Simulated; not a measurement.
**Geometry relaxation, with input and output: CuO (part 1 of 2)**

CuO (4 atoms in the cell), computed with DFT PBEsol+U, scalar-relativistic, plane waves, PAW, Ueff = 4 eV on Cu d, spin-polarised.

The structure derives from an entry of the Crystallography Open Database. It belongs to a series of runs on one base structure; here: volume × 1.04. Figures and captions count atoms from 1; the log counts them from 0 in places.

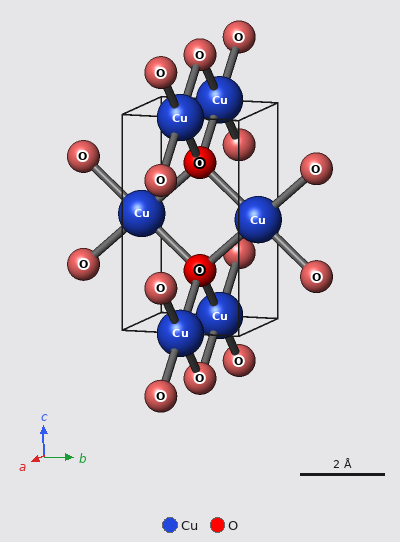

*The starting structure (ball-and-stick view of the cell of the calculation, seen slightly off an axis; neighbours outside the cell are drawn fainter). An atom can appear more than once, as a periodic image.*

Near neighbours in the periodic cell (some may lie outside the picture): Cu has 4 O at 1.96 Å; O has 4 Cu at 1.96 Å.

## Input
```yaml
crystal:
  lattice:
    - [2.084397321, -2.0644387573, 0.1655466901]
    - [2.084397321, 2.0644387573, 0.1655466901]
    - [-0.4087383214, 0.0, 5.1822289833]
  atoms:
    - { symbol: Cu, position: [0.0, 0.5, 0.0], spin: 0.62 }
    - { symbol: Cu, position: [0.5, 0.0, 0.5], spin: 0.62 }
    - { symbol: O, position: [0.4998368866, 0.5001631134, 0.25] }
    - { symbol: O, position: [0.5001631134, 0.4998368866, 0.75] }
basis:
  ecutwfc: 420
  ecutrho_ratio: 4
kpoints:
  mp_grid: { grid: [8, 8, 6] }
hamiltonian:
  xc: pbesol
  hubbard:
    sites:
      - { species: Cu, l: d, u_eff: 4.0, starting_ns: start.occupation_matrices }
    ns_hold: { iters: 6 }
scf:
  occupations: { method: gaussian, width: 0.05 }
  lower_state_search: "off"
output:
  forces: true
  stress: true
  eigenvalues: true
  populations: true
magnetization:
  spin_polarized: true
relax:
  f_tol: 0.01
  max_steps: 40
  cell: { stress_tol: 0.1, fix: [volume] }
```

Hardware: 4 threads of Arm Neoverse N1, 24 GiB of memory available, shared host.

Launch command:
```bash
dft run input.yaml --threads 4 --pin off --max-ram 8192MiB --backend cpu --events-out ev --progress --plain --runs-dir out
```

## Output
```
Cu: projections on atomic orbitals take those of the free atom [Ne] 3s2 3p6 3d10 4s1, of charge +0.00 (hamiltonian.pseudopotentials.projection_atoms); the dataset's partial waves leave at most 2.0e-6 of an orbital's norm unspanned inside its sphere
O: projections on atomic orbitals take those of the free atom [He] 2s2 2p4, of charge +0.00 (hamiltonian.pseudopotentials.projection_atoms); the dataset's partial waves leave at most 1.9e-8 of an orbital's norm unspanned inside its sphere
hamiltonian.hubbard.sites[].starting_ns: atoms 0, 1 take their starting occupation matrices from start.occupation_matrices, whose run converged (SHA-256 )
Engine: dft, aarch64-unknown-linux-gnu
Pseudopotentials: kind: paw
Pseudopotential: Cu, paw, valence charge 19, recommended cutoff 420 eV (normal), Cu.paw
Pseudopotential: O, paw, valence charge 6, recommended cutoff 420 eV (normal), O.paw
Functional definition: PBEsol
  exchange = pbesol_x
  correlation = pbesol_c
Crystal: 4 atoms, lattice volume = 44.879 Å³
Basis set: ecut = 420 eV, 845 PW (Γ), exchange–correlation on 40×40×72 points (8 copies of the dense FFT grid, shifted against one another)
Bands: 31, of which v1, the nominal top of the filled ones, is band 25 counted from 1 (24 counted from 0)
Symmetry: 4 space group operations
Space group: C2/c (ITA 15), of the structure as read, at distance tolerance 3.6e-5 Å
Magnetic group: BNS 15.85 (UNI 92), of the structure as read, at distance tolerance 3.6e-5 Å
k-points: 114 of 384
Non-local potential: Cu, projectors of the file, l = 0: 3, l = 1: 2, l = 2: 3, l = 3: 1
Non-local potential: O, projectors of the file, l = 0: 2, l = 1: 2, l = 2: 1
PAW form: soft (Blöchl's): semilocal exchange-correlation on the pseudo side does not see the compensation charge
PAW frozen core: Cu, regenerated for the run's functional, and the local potential with it (the file was generated under x = pbe(κ = 0.804, μ = 0.2195149727645171), c = pbe(β = 0.06672455060314922))
PAW frozen core: O, regenerated for the run's functional, and the local potential with it (the file was generated under x = pbe(κ = 0.804, μ = 0.2195149727645171), c = pbe(β = 0.06672455060314922))
PAW one-centre angular grid: Cu, 590 points (default); XC on 64 Gauss nodes
PAW one-centre angular grid: O, 110 points (default); XC on 64 Gauss nodes
Initial density: superposition of atomic densities (chi_scale 0.1, normalization cell, long waves kept (reshape's long-wave potential 0.00 eV rms))
Starting moments: Σ|m| = 1.24 μB on 2 of 4 sites
Initial wavefunctions: pseudopotential atomic-orbital guess
Functional: x = pbesol(κ = 0.804, μ = 0.12345679012345678), c = pbesol(β = 0.046)
iter 1 solved again at ethr=1.28e-3 eV; its pass at ethr=3.10e-3 eV (dr2=6.41e-1 eV) is discarded
SCF iter   1: F=—  HF=-14294.370143 eV  |F-HF|=—  |Δ(HF+E_count)|=         —  Δρ=5.06e-2 (↑3.00e-2 ↓5.06e-2)  dr2=6.49e-1  dr2_m=3.16e-1  M=0.986 μB ∫|m|=1.008 μB  β_m=0.30  ethr=1.28e-3  ⟨swp⟩=1.0  Hψ=33785  notcnv=0
preconditioner: auto → Kerker (q_TF=auto, 2.778 Å⁻¹)  [metal: Δε(μ)=0.024 eV  Ē_g=12.933 eV  σ=0.050 eV  W_gap=0.26  n_scr=16 (ndim 8)  ℏωp=32.3 eV  f_vac=0.011  D(μ)=1.82/eV (n_scr^D=16)]
spin=Collinear: Kerker preconditioning applied to the charge; magnetization (m = ρ↑ − ρ↓) channel mixes plain (no charge-response kernel on spin).
SCF iter   2: F=—  HF=-14294.446360 eV  |F-HF|=—  |Δ(HF+E_count)|=   7.62e-2  Δρ=3.35e-2 (↑2.18e-2 ↓3.35e-2)  dr2=2.34e-1  dr2_m=1.16e-1  M=1.241 μB ∫|m|=1.267 μB  β_m=0.30  ethr=1.28e-3  ⟨swp⟩=2.1  Hψ=9058  notcnv=0
SCF iter   3: F=—  HF=-14294.567542 eV  |F-HF|=—  |Δ(HF+E_count)|=   1.21e-1  Δρ=2.74e-2 (↑1.51e-2 ↓2.74e-2)  dr2=1.46e-1  dr2_m=8.46e-2  M=1.392 μB ∫|m|=1.420 μB  β_m=0.30  ethr=4.68e-4  ⟨swp⟩=3.0  Hψ=12954  notcnv=0  defer=332
SCF iter   4: F=—  HF=-14294.691292 eV  |F-HF|=—  |Δ(HF+E_count)|=   1.24e-1  Δρ=1.51e-2 (↑1.12e-2 ↓1.51e-2)  dr2=1.55e-2  dr2_m=6.58e-2  M=1.477 μB ∫|m|=1.507 μB  β_m=1.00  ethr=2.93e-4  ⟨swp⟩=2.3  Hψ=11222  notcnv=0  defer=335
SCF iter   5: F=—  HF=-14294.713961 eV  |F-HF|=—  |Δ(HF+E_count)|=   2.27e-2  Δρ=1.05e-2 (↑7.39e-3 ↓1.05e-2)  dr2=2.64e-2  dr2_m=2.76e-2  M=1.670 μB ∫|m|=1.716 μB  β_m=1.00  ethr=3.10e-5  ⟨swp⟩=2.0  Hψ=11794  notcnv=0  defer=333
SCF iter   6: F=—  HF=-14294.724359 eV  |F-HF|=—  |Δ(HF+E_count)|=   1.04e-2  Δρ=1.02e-2 (↑3.44e-3 ↓1.02e-2)  dr2=4.77e-2  dr2_m=5.30e-3  M=1.640 μB ∫|m|=1.693 μB  β_m=0.30  ethr=3.10e-5  ⟨swp⟩=2.0  Hψ=12216  notcnv=0  defer=331
SCF iter   7: F=—  HF=-14294.741333 eV  |F-HF|=—  |Δ(HF+E_count)|=   1.70e-2  Δρ=3.19e-3 (↑3.19e-3 ↓3.08e-3)  dr2=4.85e-3  dr2_m=2.26e-3  M=1.708 μB ∫|m|=1.763 μB  β_m=1.00  ethr=3.10e-5  ⟨swp⟩=2.0  Hψ=12609  notcnv=0  defer=356
Mixer restart at iter 7: flushing history
SCF iter   8: F=—  HF=-14294.751265 eV  |F-HF|=—  |Δ(HF+E_count)|=         —  Δρ=2.45e-3 (↑2.45e-3 ↓1.89e-3)  dr2=3.97e-3  dr2_m=5.33e-4  M=1.730 μB ∫|m|=1.790 μB  β_m=1.00  ethr=9.70e-6  ⟨swp⟩=1.1  Hψ=6943  notcnv=0  defer=356
SCF iter   9: F=—  HF=-14294.757078 eV  |F-HF|=—  |Δ(HF+E_count)|=   5.81e-3  Δρ=1.85e-3 (↑1.85e-3 ↓6.82e-4)  dr2=7.55e-4  dr2_m=5.28e-4  M=1.753 μB ∫|m|=1.816 μB  β_m=1.00  ethr=7.93e-6  ⟨swp⟩=1.5  Hψ=7096  notcnv=0  defer=356
SCF iter  10: F=—  HF=-14294.760264 eV  |F-HF|=—  |Δ(HF+E_count)|=   3.19e-3  Δρ=1.18e-3 (↑1.18e-3 ↓4.18e-4)  dr2=3.30e-4  dr2_m=2.11e-4  M=1.767 μB ∫|m|=1.834 μB  β_m=1.00  ethr=1.51e-6  ⟨swp⟩=2.1  Hψ=10017  notcnv=0  defer=356
SCF iter  11: F=—  HF=-14294.762433 eV  |F-HF|=—  |Δ(HF+E_count)|=   2.17e-3  Δρ=9.68e-4 (↑3.68e-4 ↓9.68e-4)  dr2=1.23e-4  dr2_m=1.57e-4  M=1.780 μB ∫|m|=1.849 μB  β_m=1.00  ethr=6.59e-7  ⟨swp⟩=2.0  Hψ=10786  notcnv=0  defer=356
SCF iter  12: F=—  HF=-14294.763980 eV  |F-HF|=—  |Δ(HF+E_count)|=   1.55e-3  Δρ=1.09e-3 (↑5.29e-4 ↓1.09e-3)  dr2=4.03e-4  dr2_m=1.73e-4  M=1.793 μB ∫|m|=1.863 μB  β_m=1.00  ethr=2.46e-7  ⟨swp⟩=2.0  Hψ=11067  notcnv=0  defer=355
SCF iter  13: F=—  HF=-14294.764950 eV  |F-HF|=—  |Δ(HF+E_count)|=   9.70e-4  Δρ=6.85e-4 (↑4.44e-4 ↓6.85e-4)  dr2=2.73e-4  dr2_m=6.47e-5  M=1.801 μB ∫|m|=1.873 μB  β_m=1.00  ethr=2.46e-7  ⟨swp⟩=2.0  Hψ=10063  notcnv=0  defer=355
SCF iter  14: F=—  HF=-14294.765680 eV  |F-HF|=—  |Δ(HF+E_count)|=   7.30e-4  Δρ=9.33e-4 (↑4.83e-4 ↓9.33e-4)  dr2=5.56e-4  dr2_m=6.33e-5  M=1.808 μB ∫|m|=1.881 μB  β_m=1.00  ethr=2.46e-7  ⟨swp⟩=2.3  Hψ=10521  notcnv=0  defer=355
SCF iter  15: F=—  HF=-14294.766316 eV  |F-HF|=—  |Δ(HF+E_count)|=   6.37e-4  Δρ=1.54e-3 (↑8.35e-4 ↓1.54e-3)  dr2=1.78e-3  dr2_m=1.03e-4  M=1.816 μB ∫|m|=1.891 μB  β_m=1.00  ethr=2.46e-7  ⟨swp⟩=2.3  Hψ=10014  notcnv=0  defer=355
SCF iter  16: F=—  HF=-14294.766581 eV  |F-HF|=—  |Δ(HF+E_count)|=   2.64e-4  Δρ=1.15e-3 (↑8.99e-4 ↓1.15e-3)  dr2=1.45e-3  dr2_m=2.35e-5  M=1.820 μB ∫|m|=1.895 μB  β_m=0.30  ethr=2.46e-7  ⟨swp⟩=2.3  Hψ=9762  notcnv=0  defer=355
Mixer restart at iter 16: flushing history
spin-set hold released at iteration 16 (site moments' squared step at or under half its running peak, from the soft ceiling on): the magnetisation degrees of freedom join the quasi-Newton model from the next iteration; the mixer history was flushed
SCF iter  17: F=—  HF=-14294.766647 eV  |F-HF|=—  |Δ(HF+E_count)|=   6.62e-5  Δρ=3.82e-4 (↑3.82e-4 ↓2.25e-4)  dr2=1.30e-4  dr2_m=9.13e-6  M=1.819 μB ∫|m|=1.895 μB  β_m=0.40  ethr=2.46e-7  ⟨swp⟩=2.0  Hψ=12199  notcnv=0  defer=355
SCF iter  18: F=—  HF=-14294.766838 eV  |F-HF|=—  |Δ(HF+E_count)|=   1.91e-4  Δρ=4.69e-4 (↑2.61e-4 ↓4.69e-4)  dr2=1.56e-4  dr2_m=1.92e-5  M=1.822 μB ∫|m|=1.899 μB  β_m=0.48  ethr=2.46e-7  ⟨swp⟩=2.0  Hψ=10568  notcnv=0  defer=355
SCF iter  19: F=—  HF=-14294.766894 eV  |F-HF|=—  |Δ(HF+E_count)|=   5.60e-5  Δρ=1.77e-4 (↑1.63e-4 ↓1.77e-4)  dr2=5.49e-6  dr2_m=1.02e-5  M=1.824 μB ∫|m|=1.902 μB  β_m=0.70  ethr=2.46e-7  ⟨swp⟩=2.0  Hψ=10071  notcnv=0  defer=355
SCF iter  20: F=—  HF=-14294.766894 eV  |F-HF|=—  |Δ(HF+E_count)|=   4.02e-7  Δρ=4.23e-5 (↑3.66e-5 ↓4.23e-5)  dr2=7.40e-7  dr2_m=4.23e-7  M=1.825 μB ∫|m|=1.903 μB  β_m=0.79  ethr=1.10e-8  ⟨swp⟩=2.0  Hψ=10618  notcnv=0  defer=355
SCF iter  21: F=—  HF=-14294.766895 eV  |F-HF|=—  |Δ(HF+E_count)|=   3.95e-7  Δρ=3.60e-5 (↑1.52e-5 ↓3.60e-5)  dr2=6.45e-7  dr2_m=7.60e-8  M=1.824 μB ∫|m|=1.903 μB  β_m=0.90  ethr=1.48e-9  ⟨swp⟩=2.0  Hψ=12187  notcnv=0  defer=355
iter 22 did not close the SCF: its close was put off until two iterations running show no level that it waits for move by more than its bar (scf_convergence_deferred on its scf_iter line)
SCF iter  22: F=-14294.766894 eV  HF=-14294.766894 eV  |F-HF|=9.04e-10  |Δ(HF+E_count)|=   7.40e-8  Δρ=2.87e-6 (↑2.87e-6 ↓2.85e-6)  dr2=1.83e-8  dr2_m=7.52e-11  M=1.825 μB ∫|m|=1.903 μB  β_m=0.95  ethr=2.00e-10  ⟨swp⟩=6.8  Hψ=27884  notcnv=0
iter 23 did not close the SCF: its close was put off until two iterations running show no level that it waits for move by more than its bar (scf_convergence_deferred on its scf_iter line)
SCF iter  23: F=-14294.766894 eV  HF=-14294.766894 eV  |F-HF|=9.50e-10  |Δ(HF+E_count)|=   3.50e-9  Δρ=1.34e-6 (↑1.34e-6 ↓1.27e-6)  dr2=4.34e-9  dr2_m=1.61e-11  M=1.825 μB ∫|m|=1.903 μB  β_m=0.97  ethr=3.66e-11  ⟨swp⟩=2.0  Hψ=20509  notcnv=0
SCF iter  24: F=-14294.766894 eV  HF=-14294.766894 eV  |F-HF|=9.64e-11  |Δ(HF+E_count)|=  4.71e-10  Δρ=1.09e-6 (↑3.94e-7 ↓1.09e-6)  dr2=4.65e-10  dr2_m=1.28e-10  M=1.825 μB ∫|m|=1.903 μB  ethr=8.68e-12  ⟨swp⟩=1.0  Hψ=17424  notcnv=0
SCF 1 converged in 24 iterations: F = -14294.766894 eV  dr2 = 4.65e-10
  greatest PAW one-centre occupation: 1.000 electrons in one spin orbital (limit 2), on the Cu atom at site 1 (counted from 0), in its partial waves of l = 0
relax step   1: F+E_penalty+E_count = -14294.76689449 eV  Δ(F+E_penalty+E_count) = +0.000e0 eV  max|allowed force component| = 4.401e-4 eV/Å  Δτ_max = 0.0000 Å  P = -5.624 GPa  Ω = 44.879 Å³  fix = [volume]  reactions: volume -5.624 GPa  (24 SCF iters, dr2 threshold 1.00e-7 eV, accepted)
Initial density: handed on by an earlier stage of this run
Starting moments: Σ|m| = 1.24 μB on 2 of 4 sites; this step starts from the density that it was given
Initial wavefunctions: those handed on with the density
iter 1 solved again at ethr=6.46e-8 eV; its pass at ethr=3.10e-3 eV (dr2=3.23e-5 eV) is discarded
SCF iter   1: F=—  HF=-14294.767657 eV  |F-HF|=—  |Δ(HF+E_count)|=         —  Δρ=2.84e-4 (↑2.00e-4 ↓2.84e-4)  dr2=2.16e-5  dr2_m=1.07e-5  M=1.823 μB ∫|m|=1.902 μB  β_m=0.30  ethr=6.46e-8  ⟨swp⟩=3.2  Hψ=35969  notcnv=0
preconditioner: auto → Kerker (q_TF=auto, 2.778 Å⁻¹)  [metal: Δε(μ)=0.020 eV  Ē_g=12.931 eV  σ=0.050 eV  W_gap=0.21  n_scr=16 (ndim 8)  ℏωp=32.3 eV  f_vac=0.051  D(μ)=0.68/eV (n_scr^D=2)]
spin=Collinear: Kerker preconditioning applied to the charge; magnetization (m = ρ↑ − ρ↓) channel mixes plain (no charge-response kernel on spin).
SCF iter   2: F=—  HF=-14294.767663 eV  |F-HF|=—  |Δ(HF+E_count)|=   5.91e-6  Δρ=1.97e-4 (↑1.39e-4 ↓1.97e-4)  dr2=7.70e-6  dr2_m=5.81e-6  M=1.823 μB ∫|m|=1.902 μB  β_m=0.57  ethr=4.32e-8  ⟨swp⟩=1.2  Hψ=7630  notcnv=0
SCF iter   3: F=—  HF=-14294.767672 eV  |F-HF|=—  |Δ(HF+E_count)|=   9.12e-6  Δρ=5.33e-5 (↑3.16e-5 ↓5.33e-5)  dr2=1.02e-6  dr2_m=3.66e-7  M=1.823 μB ∫|m|=1.901 μB  β_m=0.64  ethr=1.54e-8  ⟨swp⟩=2.0  Hψ=10940  notcnv=0
SCF iter   4: F=—  HF=-14294.767673 eV  |F-HF|=—  |Δ(HF+E_count)|=   5.64e-7  Δρ=5.62e-5 (↑2.32e-5 ↓5.62e-5)  dr2=1.58e-6  dr2_m=1.60e-7  M=1.823 μB ∫|m|=1.902 μB  β_m=0.48  ethr=2.04e-9  ⟨swp⟩=2.0  Hψ=12290  notcnv=0
SCF iter   5: F=—  HF=-14294.767673 eV  |F-HF|=—  |Δ(HF+E_count)|=   2.88e-7  Δρ=1.08e-5 (↑6.04e-6 ↓1.08e-5)  dr2=6.88e-8  dr2_m=9.83e-9  M=1.823 μB ∫|m|=1.901 μB  β_m=0.74  ethr=2.04e-9  ⟨swp⟩=2.0  Hψ=10222  notcnv=0
SCF iter   6: F=—  HF=-14294.767673 eV  |F-HF|=—  |Δ(HF+E_count)|=   2.25e-8  Δρ=2.49e-6 (↑2.42e-6 ↓2.49e-6)  dr2=5.75e-9  dr2_m=2.70e-10  M=1.823 μB ∫|m|=1.901 μB  β_m=0.87  ethr=1.38e-10  ⟨swp⟩=2.1  Hψ=10439  notcnv=0
SCF iter   7: F=—  HF=-14294.767673 eV  |F-HF|=—  |Δ(HF+E_count)|=   1.15e-9  Δρ=1.53e-6 (↑7.16e-7 ↓1.53e-6)  dr2=1.51e-9  dr2_m=1.32e-10  M=1.823 μB ∫|m|=1.901 μB  β_m=0.87  ethr=1.15e-11  ⟨swp⟩=1.0  Hψ=18623  notcnv=0
Mixer restart at iter 7: flushing history
SCF iter   8: F=—  HF=-14294.767673 eV  |F-HF|=—  |Δ(HF+E_count)|=         —  Δρ=1.68e-6 (↑7.13e-7 ↓1.68e-6)  dr2=1.68e-9  dr2_m=1.71e-10  M=1.823 μB ∫|m|=1.901 μB  β_m=0.87  ethr=3.01e-12  ⟨swp⟩=1.0  Hψ=7068  notcnv=0
SCF iter   9: F=—  HF=-14294.767675 eV  |F-HF|=—  |Δ(HF+E_count)|=   1.96e-6  Δρ=3.07e-5 (↑7.37e-6 ↓3.07e-5)  dr2=2.41e-7  dr2_m=1.22e-7  M=1.823 μB ∫|m|=1.901 μB  β_m=0.94  ethr=3.01e-12  ⟨swp⟩=2.9  Hψ=15433  notcnv=0
SCF iter  10: F=-14294.767675 eV  HF=-14294.767675 eV  |F-HF|=1.88e-7  |Δ(HF+E_count)|=   3.26e-7  Δρ=1.40e-5 (↑1.30e-5 ↓1.40e-5)  dr2=1.32e-7  dr2_m=7.50e-9  M=1.823 μB ∫|m|=1.901 μB  ethr=3.01e-12  ⟨swp⟩=5.0  Hψ=26313  notcnv=0
SCF 2 converged in 10 iterations: F = -14294.767675 eV  dr2 = 1.32e-7
relax step   2: F+E_penalty+E_count = -14294.76767489 eV  Δ(F+E_penalty+E_count) = -7.804e-4 eV  max|allowed force component| = 3.454e-4 eV/Å  Δτ_max = 0.0001 Å  P = -5.422 GPa  Ω = 44.879 Å³  energy of the carried Pulay correction = +1.268e-5 eV  fix = [volume]  reactions: volume -5.422 GPa  (10 SCF iters, dr2 threshold 4.00e-7 eV, accepted)
iter 1 solved again at ethr=1.46e-8 eV; its pass at ethr=3.10e-3 eV (dr2=7.28e-6 eV) is discarded
```

Timing: the PBEsol+U fixed-volume relaxation behind this (4 atoms in its input) took 50 s of wall time on 4 threads of Arm Neoverse N1. The machine was shared, so the time is rough. The program was a development build.
